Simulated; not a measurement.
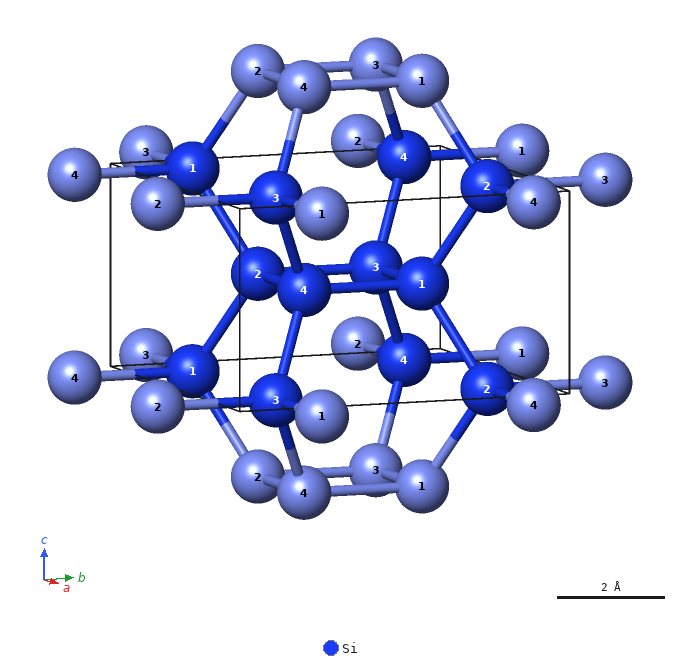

Fig. 1: The input geometry (ball-and-stick view of the cell 2 times as large as that of the calculation, set on its symmetry axes, seen slightly off an axis; neighbours outside the cell are drawn fainter; atoms are numbered from 1 in the order of the input).

# Run report: Si, single-point calculation

- system: Si (4 atoms in the cell)
- method: DFT r2SCAN, scalar-relativistic, plane waves, PAW, no spin polarisation

The structure derives from a Materials Project entry. It belongs to a series of runs on one base structure; here: the database's cell and atoms. Figures and captions count atoms from 1; the log counts them from 0 in places.

Input file
```yaml
crystal:
  lattice:
    - [-3.32544429, 3.32544429, 1.92238566]
    - [3.32544429, -3.32544429, 1.92238566]
    - [3.32544429, 3.32544429, -1.92238566]
  atoms:
    - { symbol: Si, position: [0.17880106, 0.17880106, 0.35760212] }
    - { symbol: Si, position: [0.82119894, 0.82119894, 0.64239788] }
    - { symbol: Si, position: [0.17880106, 0.82119894, 0.0] }
    - { symbol: Si, position: [0.82119894, 0.17880106, 0.0] }
basis:
  ecutwfc: 500
kpoints:
  mp_grid: { grid: [10, 10, 10] }
hamiltonian:
  xc: r2scan
scf:
  occupations: { method: gaussian, width: 0.02 }
output:
  forces: true
  stress: true
  eigenvalues: true
  populations: true
```

Hardware: 1 thread of Intel Xeon @ 2.50GHz (Skylake/Cascade Lake), 189 GiB of memory available, shared host.

Command:
```bash
dft run input.yaml --threads 1 --pin off --max-ram 2560MiB --backend cpu --events-out ev --progress --plain --runs-dir out
```

What the program printed
```
Engine: dft, x86_64-unknown-linux-gnu
Pseudopotentials: kind: paw
Pseudopotential: Si, paw, valence charge 4, recommended cutoff 500 eV (meta_gga), Si.paw
Functional definition: r2SCAN
  parameter k0 = 0.174
  parameter k1 = 0.065
  parameter a1 = 4.9479
  exchange = r2scan_x(k0 = k0, k1 = k1, a1 = a1)
  correlation = r2scan_c
Crystal: 4 atoms, lattice volume = 85.035 Å³
Basis set: ecut = 500 eV, 2111 PW (Γ), exchange–correlation on 160×160×160 points (64 copies of the dense FFT grid, shifted against one another)
Bands: 12, of which v1, the nominal top of the filled ones, is band 8 counted from 1 (7 counted from 0)
Symmetry: 16 space group operations
Space group: I4/mmm (ITA 139), of the structure as read, at distance tolerance 4.4e-5 Å
k-points: 102 of 1000
Non-local potential: Si, projectors of the file, l = 0: 2, l = 1: 2, l = 2: 2
PAW form: soft (Blöchl's): semilocal exchange-correlation on the pseudo side does not see the compensation charge
PAW frozen core: Si, regenerated for the run's functional (the file was generated under x = pbe(κ = 0.804, μ = 0.2195149727645171), c = pbe(β = 0.06672455060314922))
PAW one-centre angular grid: Si, 302 points (default); XC on 160 Gauss nodes
Initial density: superposition of atomic densities (neutral atoms: chi_scale 0, normalization atom), corrected by the library's trained network
Initial wavefunctions: pseudopotential atomic-orbital guess
Functional: x = r2scan, c = r2scan; τ floored in thin density (d = 2e-4 eV/Å³)
SCF iter   1: F=—  HF=-2555.767149 eV  |F-HF|=—  |Δ(HF+E_count)|=         —  Δρ=4.30e-3  dr2=1.39e-2  dr2_τ=2.41e-2  ethr=1.77e-3  ⟨swp⟩=6.6  Hψ=9242  notcnv=0
preconditioner: auto → none  [insulator: Δε(μ)=0.448 eV  Ē_g=8.248 eV  σ=0.020 eV  W_gap=1.00  n_scr=16 (ndim 8)  ℏωp=16.1 eV  f_vac=0.000  D(μ)=0.00/eV (n_scr^D=0)  ε∞_Penn≈4.8]
SCF iter   2: F=—  HF=-2555.797957 eV  |F-HF|=—  |Δ(HF+E_count)|=   3.08e-2  Δρ=2.44e-3  dr2=3.41e-3  dr2_τ=2.24e-5  ethr=8.68e-5  ⟨swp⟩=2.1  Hψ=3265  notcnv=0
SCF iter   3: F=—  HF=-2555.798210 eV  |F-HF|=—  |Δ(HF+E_count)|=   2.54e-4  Δρ=5.15e-4  dr2=3.92e-4  dr2_τ=3.75e-6  ethr=2.13e-5  ⟨swp⟩=2.9  Hψ=2104  notcnv=0
SCF iter   4: F=—  HF=-2555.798117 eV  |F-HF|=—  |Δ(HF+E_count)|=   9.30e-5  Δρ=7.85e-5  dr2=5.13e-6  dr2_τ=6.66e-8  ethr=2.45e-6  ⟨swp⟩=2.4  Hψ=1920  notcnv=0
SCF iter   5: F=—  HF=-2555.798117 eV  |F-HF|=—  |Δ(HF+E_count)|=   6.67e-8  Δρ=1.87e-5  dr2=2.01e-7  dr2_τ=3.44e-9  ethr=3.21e-8  ⟨swp⟩=2.7  Hψ=2090  notcnv=0
SCF iter   6: F=-2555.798117 eV  HF=-2555.798117 eV  |F-HF|=4.44e-9  |Δ(HF+E_count)|=   1.03e-7  Δρ=3.10e-6  dr2=4.53e-9  dr2_τ=5.85e-11  ethr=6.25e-10  ⟨swp⟩=5.3  Hψ=6052  notcnv=0
SCF 1 converged in 6 iterations: F = -2555.798117 eV  dr2 = 4.53e-9
  greatest PAW one-centre occupation: 0.646 electrons in one spin orbital (limit 2), on the Si atom at site 3 (counted from 0), in its partial waves of l = 0
```

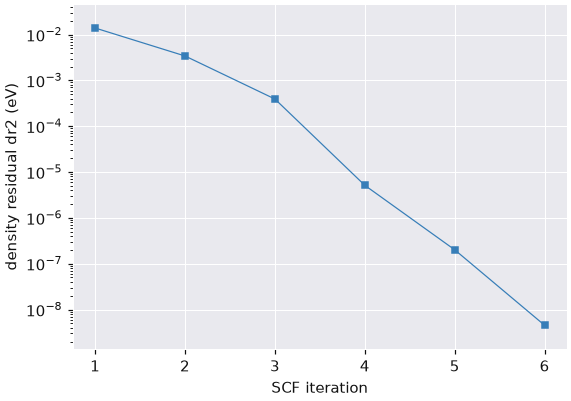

Fig. 2: Convergence of the self-consistent field: density residual dr2 against the SCF iteration. The residual falls at every step.

```
SCF converged after 6 iterations
Free energy (F): -2555.798117 eV
Harris-Foulkes:  -2555.798117 eV  (|F-HF|=4.44e-9)
Internal energy: -2555.798117 eV  (E = F + TS)
E sigma→0 (E₀):  -2555.798117 eV
Fermi energy:    6.003554 eV
--- Per-component energies (eV) ---
  E_band       = 4.909587
  E_kinetic    = 161.280114
  E_local      = -135.531189  (includes V_loc(G=0)·N_el)
  E_nonlocal   = 100.009934
  E_hartree    = 39.898633
  E_xc         = -205.691726
  E_vxc        = -198.647904  (∫ρ·V_xc dr)
  E_paw        = -2077.926829  (= ΣΔE_a)
  E_vpaw       = -9.869533  (= ΣTr[D̂ρ^β])
  E_aug_tail   = 0.000017  (compensation charges beyond the density's cutoff)
  E_vtau       = 7.871059  (kinetic-family band-sum trace: ∫τ·v_τ [+ j·A + Jᵃ·Aᵃ] dr)
  E_ewald      = -437.531341
  E_core_change = -0.305732  (= ΣΔE_core)
  E_smearing   = -0.000000  (= −TS)
  E_closure    = -0.000000  (closes the sum)
  Σ components = -2555.798117   (vs F -2555.798117, Δ=0.00e0)
--- Forces (eV/Å), atoms counted from 1 ---
  atom   1  Si     0.00010664     0.00010664     0.00000000
  atom   2  Si    -0.00010664    -0.00010664     0.00000000
  atom   3  Si    -0.00010664     0.00010664    -0.00000000
  atom   4  Si     0.00010664    -0.00010664     0.00000000
  max |Σ_I F_I| component: 2.26e-17 eV/Å
--- Stress (GPa, compression-positive) ---
        0.108807       0.000000       0.000000
        0.000000       0.108807       0.000000
        0.000000       0.000000       0.048116
  P = ⅓ Tr σ = 0.0886 GPa (0.886 kbar)
--- Band table (eV; the first three rows and the last of 102) ---
  k-point 0: bands = ["-6.8777", "-2.4103", "-0.0490", "-0.0490", "1.8129", "4.1729", "4.1729", "5.1623", "7.3198", "7.6214", "7.6214", "8.2813"]
  k-point 1: bands = ["-6.8197", "-2.6584", "-0.0346", "-0.0023", "2.1151", "4.1063", "4.1591", "4.8121", "7.3022", "7.5039", "8.0461", "8.2158"]
  k-point 2: bands = ["-6.6480", "-3.2384", "0.0190", "0.1319", "2.7915", "3.9529", "4.1236", "4.1353", "6.8839", "8.0083", "8.0607", "8.1326"]
  k-point 101: bands = ["-4.5547", "-4.5547", "-3.8250", "0.5221", "2.6479", "5.5197", "5.7654", "5.7654", "6.3403", "9.5110", "9.5748", "10.0353"]
--- Löwdin populations: 4 sites ---
  site symbol       q [e]
     0     Si      3.9566
     1     Si      3.9566
     2     Si      3.9566
     3     Si      3.9566
  spilling = 0.010851 (of n_electrons = 16.000000)
```

File populations.tsv
```
# site	symbol	l	j	q
# orbitals = lowdin
# n_electrons = 16.000000
# spilling = 0.010851
0	Si	0_3S	-	1.178746
0	Si	1_3P	-	2.777852
1	Si	0_3S	-	1.178746
1	Si	1_3P	-	2.777852
2	Si	0_3S	-	1.178746
2	Si	1_3P	-	2.777852
3	Si	0_3S	-	1.178746
3	Si	1_3P	-	2.777852
```

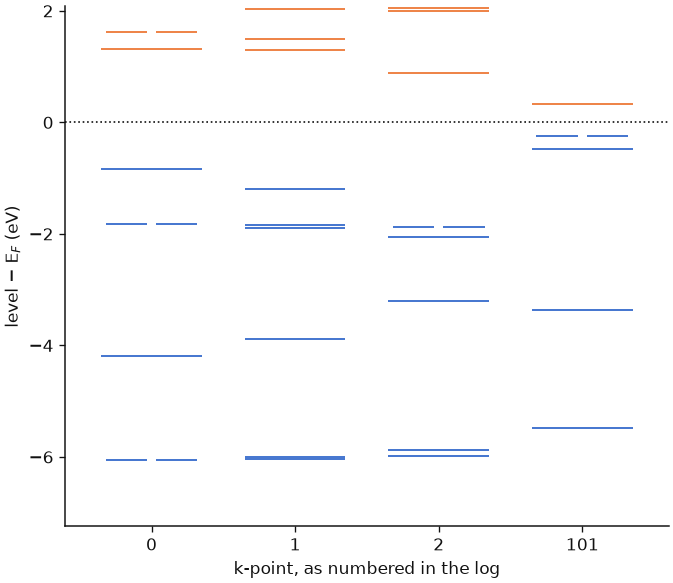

Fig. 3: Kohn–Sham levels near the Fermi level (dotted) at the few k-points that the log prints; levels within 0.02 eV of each other stand side by side. Among these points the highest filled and lowest empty levels are 0.57 eV apart; the gap on the full mesh, 0.48 eV, has an edge at a point that isn't printed.

Summary

- outcome: converged
- space group (tolerance 0.01 Å): I4/mmm (139)
- electrons treated: 16
- free energy: −2555.7981 eV
- Fermi energy: 6.004 eV
- gap on the k-point mesh: 0.48 eV
- pressure: 0.09 GPa
- largest force (length of the vector): under 0.001 eV/Å
- wall time: 39 s
- peak memory: 0.7 GiB
